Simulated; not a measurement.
Sc2C: single-point calculation

The run: single-point calculation of Sc2C (slab, 3 atoms in the cell). Method and program: DFT PBE+D3(BJ), scalar-relativistic, plane waves, PAW, no spin polarisation.

The structure derives from a Materials Project entry. It belongs to a series of runs on one base structure; here: clean surface. Figures and captions count atoms from 1; the log counts them from 0 in places.

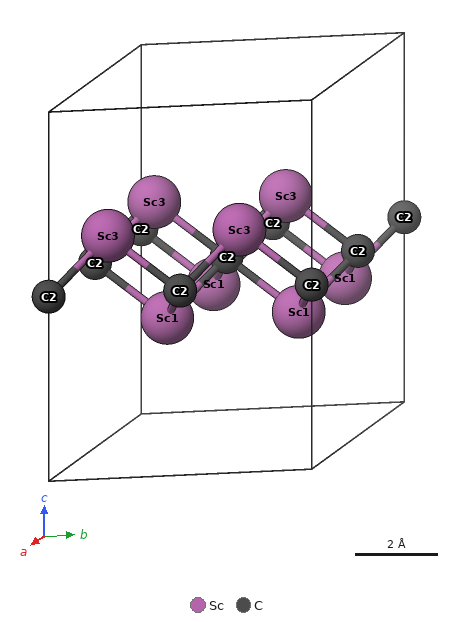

*The structure (ball-and-stick view of the 2 × 2 repeat of the cell, with the vacuum cut short, seen slightly off an axis; atoms are numbered from 1 in the order of the input). An atom can appear more than once, as a periodic image.*

Near neighbours in the periodic cell (some may lie outside the picture): Sc has 3 C at 2.25 Å; C has 6 Sc at 2.25 Å.

**Input file**
```yaml
crystal:
  lattice:
    - [3.284313392, 2.8e-09, 0.0]
    - [-1.6421566984, 2.84429883, 0.0]
    - [0.0, 0.0, 22.4384707476]
  atoms:
    - { symbol: Sc, position: [0.3333333333, 0.6666666667, 0.4456631699] }
    - { symbol: C, position: [0.0, 0.0, 0.5000000307] }
    - { symbol: Sc, position: [0.6666666667, 0.3333333333, 0.5543368301] }
basis:
  ecutwfc: 420.0
  fft_grid_basis: typed
kpoints:
  mp_grid: { grid: [36, 36, 1] }
hamiltonian:
  xc: pbe
  dispersion: d3bj
  pseudopotentials: { kind: paw }
scf:
  occupations: { method: gaussian, width: 0.05 }
output:
  forces: true
  eigenvalues: true
  band_densities:
    - { e_range: [-2.0, -1.0] }
    - { e_range: [-1.0, -0.5] }
    - { e_range: [-0.5, -0.25] }
    - { e_range: [-0.25, 0.0] }
    - { e_range: [0.0, 0.25] }
    - { e_range: [0.25, 0.5] }
    - { e_range: [0.5, 1.0] }
    - { e_range: [1.0, 1.5] }
  band_residual_tolerance: 1.0e-05
  write_potential: true
  elf: true
  write_density: true
  volumetric_format: npy
efield:
  axis: 3
  dipole_correction: true
  ramp_width: 0.04
checkpoint:
  read: start.run
  write: ck
  compress: false
  write_wavefunctions: false
  write_every: 100000
```

Machine: 1 thread of Arm Neoverse V1, 112 GiB of memory available, shared host.

Command:
```bash
dft run input.yaml --threads 1 --pin off --max-ram 2211MiB --backend cpu --events-out ev --progress --plain --runs-dir out
```

**Log**
```
Engine: dft, aarch64-unknown-linux-gnu
Pseudopotentials: kind: paw
Pseudopotential: Sc, paw, valence charge 11, recommended cutoff 420 eV (normal), Sc.paw
Pseudopotential: C, paw, valence charge 4, recommended cutoff 420 eV (normal), C.paw
Functional definition: PBE
  parameter kappa = 0.804
  parameter beta = 0.06672455060314922
  exchange = pbe_x(kappa = kappa, mu = beta*pi^2/3)
  correlation = pbe_c(beta = beta)
Crystal: 3 atoms, lattice volume = 209.611 Å³
Basis set: ecut = 420 eV, 4167 PW (Γ), exchange–correlation on 48×48×300 points (8 copies of the dense FFT grid, shifted against one another)
Bands: 17, of which v1, the nominal top of the filled ones, is band 13 counted from 1 (12 counted from 0)
Symmetry: 6 space group operations
k-points: 127 of 1296 (time reversal used)
Non-local potential: Sc, projectors of the file, l = 0: 3, l = 1: 2, l = 2: 3, l = 3: 1
Non-local potential: C, projectors of the file, l = 0: 2, l = 1: 2, l = 2: 1
PAW form: soft (Blöchl's): semilocal exchange-correlation on the pseudo side does not see the compensation charge
PAW one-centre angular grid: Sc, 590 points (default); XC on 64 Gauss nodes
PAW one-centre angular grid: C, 110 points (default); XC on 64 Gauss nodes
Initial density: read from a saved state, or passed on in memory by an earlier SCF of this step, an earlier step, the calling program or the single point that the run made first
Initial wavefunctions: pseudopotential atomic-orbital guess
Functional: x = pbe(κ = 0.804, μ = 0.2195149727645171), c = pbe(β = 0.06672455060314922)
iter 1 solved again at ethr=2.82e-5 eV; its pass at ethr=3.10e-3 eV (dr2=7.33e-3 eV) is discarded
SCF iter   1: F=—  HF=-4523.354356 eV  |F-HF|=—  |Δ(HF+E_count)|=         —  Δρ=7.38e-4  dr2=6.67e-3  ethr=2.82e-5  p=0.000 e·Å  D=1.01e-8 V/Å  ΔV_dip=-0.00 eV  dr2_dipole=1.26e-11  V_vac-E_F(+/−)=4.20/4.20 eV  ⟨swp⟩=2.1  Hψ=15305  notcnv=0
efield: sawtooth ramp at fractional position 0.9800 (handed on by an earlier solve), width 0.0400; the density the first Hamiltonian is built on has a dipole p = 0.000 e·Å; the dipole correction subtracts the counter field D = 1.01e-8 V/Å, which shifts the + side's vacuum level by -0.00 eV against the − side's; the planar-averaged density in the ramp window peaks in size at 2.2e-7 e/Å³
preconditioner: auto → LDOS  [metal: Δε(μ)=0.011 eV  Ē_g=4.814 eV  σ=0.050 eV  W_gap=0.13  n_scr=12 (ndim 8)  ℏωp=8.1 eV  f_vac=0.660  D(μ)=2.96/eV (n_scr^D=10)  β→1.0]
SCF iter   2: F=—  HF=-4523.353305 eV  |F-HF|=—  |Δ(HF+E_count)|=   1.05e-3  Δρ=3.99e-4  dr2=3.88e-4  ethr=2.56e-5  p=-0.000 e·Å  D=-6.79e-7 V/Å  ΔV_dip=0.00 eV  dr2_dipole=6.59e-12  V_vac-E_F(+/−)=4.14/4.14 eV  ⟨swp⟩=2.0  Hψ=2572  notcnv=0
SCF iter   3: F=—  HF=-4523.353358 eV  |F-HF|=—  |Δ(HF+E_count)|=   5.28e-5  Δρ=1.59e-4  dr2=1.66e-4  ethr=1.49e-6  p=-0.000 e·Å  D=-1.96e-7 V/Å  ΔV_dip=0.00 eV  dr2_dipole=5.72e-13  V_vac-E_F(+/−)=4.14/4.14 eV  ⟨swp⟩=3.0  Hψ=3654  notcnv=0
SCF iter   4: F=—  HF=-4523.353343 eV  |F-HF|=—  |Δ(HF+E_count)|=   1.43e-5  Δρ=5.50e-5  dr2=3.47e-5  ethr=6.37e-7  p=-0.000 e·Å  D=-2.11e-7 V/Å  ΔV_dip=0.00 eV  dr2_dipole=3.42e-12  V_vac-E_F(+/−)=4.13/4.13 eV  ⟨swp⟩=2.0  Hψ=2605  notcnv=0
SCF iter   5: F=—  HF=-4523.353315 eV  |F-HF|=—  |Δ(HF+E_count)|=   2.88e-5  Δρ=1.16e-5  dr2=1.49e-6  ethr=1.33e-7  p=-0.000 e·Å  D=-4.57e-8 V/Å  ΔV_dip=0.00 eV  dr2_dipole=5.57e-14  V_vac-E_F(+/−)=4.12/4.12 eV  ⟨swp⟩=1.5  Hψ=2253  notcnv=0
SCF iter   6: F=—  HF=-4523.353315 eV  |F-HF|=—  |Δ(HF+E_count)|=   4.97e-7  Δρ=5.70e-6  dr2=1.11e-7  ethr=5.72e-9  p=0.000 e·Å  D=2.89e-8 V/Å  ΔV_dip=-0.00 eV  dr2_dipole=5.41e-14  V_vac-E_F(+/−)=4.12/4.12 eV  ⟨swp⟩=2.0  Hψ=2811  notcnv=0
SCF iter   7: F=-4523.353315 eV  HF=-4523.353315 eV  |F-HF|=9.73e-9  |Δ(HF+E_count)|=   3.05e-8  Δρ=1.87e-6  dr2=1.09e-8  ethr=3.85e-10  p=0.000 e·Å  D=8.15e-8 V/Å  ΔV_dip=-0.00 eV  dr2_dipole=9.36e-14  V_vac-E_F(+/−)=4.12/4.12 eV  ⟨swp⟩=15.2  Hψ=18359  notcnv=0
SCF 1 converged in 7 iterations: F = -4523.353315 eV  dr2 = 1.09e-8
  greatest PAW one-centre occupation: 0.998 electrons in one spin orbital (limit 2), on the Sc atom at site 2 (counted from 0), in its partial waves of l = 0
NSCF: frozen V_eff on 127 k-points
efield: sawtooth ramp at fractional position 0.9800 (kept from the solve that this one continues, or follows in the run), width 0.0400; the density the first Hamiltonian is built on has a dipole p = 0.000 e·Å; the dipole correction subtracts the counter field D = 8.15e-8 V/Å, which shifts the + side's vacuum level by -0.00 eV against the − side's; the planar-averaged density in the ramp window peaks in size at 2.2e-7 e/Å³
WARN: The input density's exchange-correlation potential varies sharply where the density is thin. Do not read a vacuum level from v_tot or v_xc, or from such a field of the output density. On a cell that repeats whose density bears no net charge and no dipole along the vacuum's axis use v_es (v_loc + v_h of the components); under efield.dipole_correction with no amplitude use v_es + v_field, which holds any external_charges[].barrier, or the levels of the report's work_function block, which leave it out; under a non-zero efield.amplitude the vacuum is tilted and has no level; on a cell that repeats and bears such a dipole with no correction it is tilted too, and efield.dipole_correction with no amplitude gives each side of its ramp a level where efield: is served; in a cell that repeats whose density bears a net charge (total_charge, or a fill off its count) it is curved and has none; of a slab under crystal.periodic whose density bears no net charge use v_es, which has a level on each side, short of where the two are joined; of another it falls or rises all the way out and has none; of a slab beside external_charges read slab_vacuum_level instead, which it has where they leave it neutral. The grid or the basis barely resolves most such structure, and the values can differ between equally converged runs; as a rule a tighter scf.convergence.dr2_threshold does not remove it. Where the density itself ripples (under the LDA too) a higher basis.ecutwfc lessens it. The files hold the spikes' plane waves up to the density's cutoff. Files: v_tot and the like, and their columns of v_z.tsv (output.write_potential); v_xc and the like, and their columns of v_comp_z.tsv (output.write_potential_components); where files of the output density stand in their place, no point of their own thin density is over the threshold below, and this is of outcome.potential() and, of a run that writes arrays (npy), the arrays of these names. Measured: with its Gaussian average of σ = 0.25 Å subtracted twice, the exchange-correlation potential is over 0.1 eV at 6 of the grid points where the equally averaged density (valence and model cores) is under 1e-3 e/Å³, and 0.117 eV at the most among them, at an averaged density of 5.5e-8 e/Å³. See output.write_potential in the manual, Limitations
SCF converged after 7 iterations
Free energy (F): -4523.353315 eV
Harris-Foulkes:  -4523.353315 eV  (|F-HF|=9.73e-9)
Internal energy: -4523.349685 eV  (E = F + TS)
E sigma→0 (E₀):  -4523.351500 eV
Entropy (-TS):   -0.003631 eV (-1.210 meV/atom)
Fermi energy:    -0.411934 eV
Dipole field:    D = -0.000000 V/Å  (p = -0.000000 e·Å, saw-weighted, corrected)
Work function:   Φ+ = 4.1198 eV   Φ− = 4.1198 eV
Levels:          The Fermi level and band energies are counted from a zero that moves with the ramp; work functions are not
--- Per-component energies (eV) ---
  E_band       = -576.886575
  E_kinetic    = 612.630948
  E_local      = -17803.434595  (includes V_loc(G=0)·N_el)
  E_nonlocal   = 192.223273
  E_hartree    = 8489.406632
  E_xc         = -257.490495
  E_vxc        = -318.931017  (∫ρ·V_xc dr)
  E_paw        = -2009.723137  (= ΣΔE_a)
  E_vpaw       = -238.190020  (= ΣTr[D̂ρ^β])
  E_aug_tail   = 0.000031  (compensation charges beyond the density's cutoff)
  E_efield     = 0.000000  (sawtooth field / dipole correction)
  E_vefield    = 0.000000  (∫n·V_field dr)
  E_ewald      = 6253.685232
  E_disp       = -0.647572  (pairwise vdW)
  E_smearing   = -0.003631  (= −TS)
  E_closure    = 0.000000  (closes the sum)
  Σ components = -4523.353315   (vs F -4523.353315, Δ=0.00e0)
--- Forces (eV/Å), atoms counted from 1 ---
  atom   1  Sc     0.00000000     0.00000000     0.00530570
  atom   2  C      0.00000000     0.00000000    -0.00000246
  atom   3  Sc     0.00000000    -0.00000000    -0.00530288
  max |Σ_I F_I| component: 3.58e-7 eV/Å
--- Band table (eV; the first three rows and the last of 127) ---
  k-point 0: bands = ["-49.6404", "-49.5779", "-28.5421", "-28.1844", "-28.1139", "-28.1139", "-28.0675", "-28.0675", "-10.6643", "-4.8041", "-2.0397", "-2.0397", "-1.5055", "-0.7597", "0.9018", "1.2137", "1.2137"]
  k-point 1: bands = ["-49.6400", "-49.5777", "-28.5414", "-28.1855", "-28.1157", "-28.1149", "-28.0698", "-28.0677", "-10.6562", "-4.7885", "-2.0894", "-2.0377", "-1.4651", "-0.7555", "0.9066", "1.1905", "1.2241"]
  k-point 2: bands = ["-49.6387", "-49.5771", "-28.5393", "-28.1888", "-28.1209", "-28.1177", "-28.0763", "-28.0684", "-10.6321", "-4.7420", "-2.2095", "-2.0318", "-1.3727", "-0.7426", "0.9201", "1.1226", "1.2550"]
  k-point 126: bands = ["-49.5634", "-49.5634", "-28.4151", "-28.4151", "-28.4147", "-28.2599", "-28.1913", "-28.1913", "-9.4864", "-3.3266", "-3.3266", "-2.5000", "0.1212", "0.1212", "0.2040", "1.3558", "2.4259"]
--- Band densities, each state counted as filled ---
  window                                       electrons  max residual (eV)  cut levels
  e_range: [-2, -1]                             1.462963             3.2e-9           0
  e_range: [-1, -0.5]                           0.282407             1.4e-9           0
  e_range: [-0.5, -0.25]                        0.862654             3.5e-9           0
  e_range: [-0.25, 0]                           0.851852             3.8e-9           0
  e_range: [0, 0.25]                            0.907407             3.5e-6           0
  e_range: [0.25, 0.5]                          1.111111             3.5e-6           0
  e_range: [0.5, 1]                             1.796296             1.5e-6           0
  e_range: [1, 1.5]                             0.584877             1.8e-6           0
```

**File band_densities.tsv**
```
# window	n_electrons	max_residual_ev	n_cut_levels
# fermi_ev = -0.411934
# range_zeros_ev = -0.411934
# range_zeros_ev: from where a range's energies are measured, in spin up and in spin down where the run solves two channels
e_range_-2_-1	1.462963	3.239e-9	0
e_range_-1_-0.5	0.282407	1.379e-9	0
e_range_-0.5_-0.25	0.862654	3.501e-9	0
e_range_-0.25_0	0.851852	3.813e-9	0
e_range_0_0.25	0.907407	3.493e-6	0
e_range_0.25_0.5	1.111111	3.532e-6	0
e_range_0.5_1	1.796296	1.524e-6	0
e_range_1_1.5	0.584877	1.785e-6	0
```

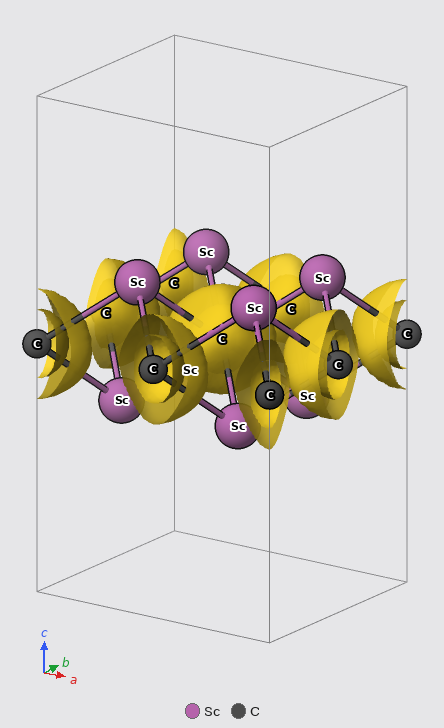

*Isosurface of the electron localisation function at 0.75 (yellow), seen slightly off an axis. Only the valence region is drawn (cores and ρ < 0.01 e/Å³ removed). Sticks mark near contacts.*

Values along the shortest contacts: Sc–C (2.25 Å): the ELF is about 0.25 at the midpoint (a polar contact without a shared pair, in a metal). Core electrons are frozen (PAW), so the fields are smoothed inside the atomic spheres.

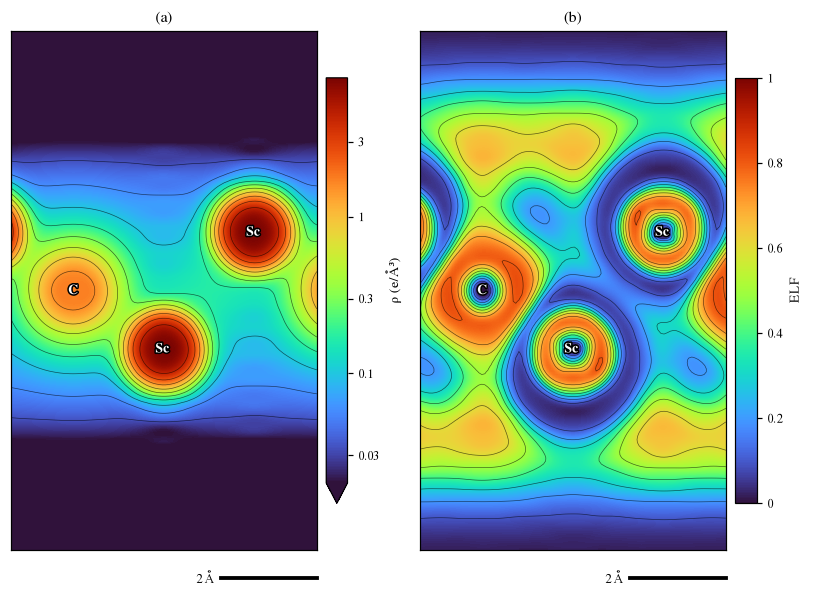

*(a) valence electron density; (b) ELF on the (110) plane of the calculation cell, a cut from vacuum to vacuum.*

The section cuts through Sc and C sites. Sc–C (2.25 Å): ρ is about 0.43 e/Å³ halfway; the ELF is about 0.25 at the midpoint (a polar contact without a shared pair, in a metal). The density dies away to nearly zero in the vacuum. The strong features right at Sc lie inside the PAW spheres (semicore, d or f shells) and say nothing about bonding.

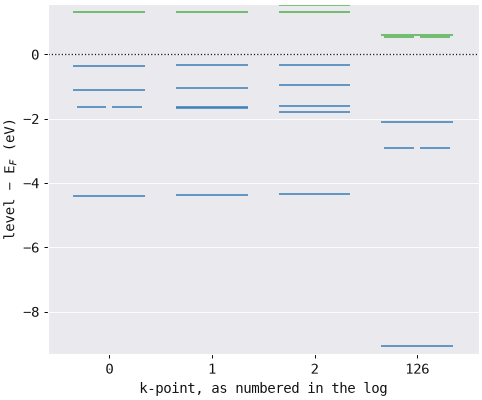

*Kohn–Sham levels near the Fermi level (dotted) at the few k-points that the log prints; levels within 0.02 eV of each other stand side by side.*

The system is metallic on the full mesh.

**Results in brief**

| quantity | value |
| --- | --- |
| outcome | converged |
| electrons treated | 26 |
| free energy | −4523.3533 eV |
| work function, top face | 4.12 eV |
| work function, bottom face | 4.12 eV |
| Fermi energy | −0.412 eV |
| gap on the k-point mesh | none (metallic) |
| work function (upper face) | 4.12 eV |
| largest force (length of the vector) | 0.005 eV/Å |
| wall time | 93 s |
| peak memory | 0.67 GiB |

**Notes**

Warnings of the run: the exchange-correlation potential is rough where the density is thin.
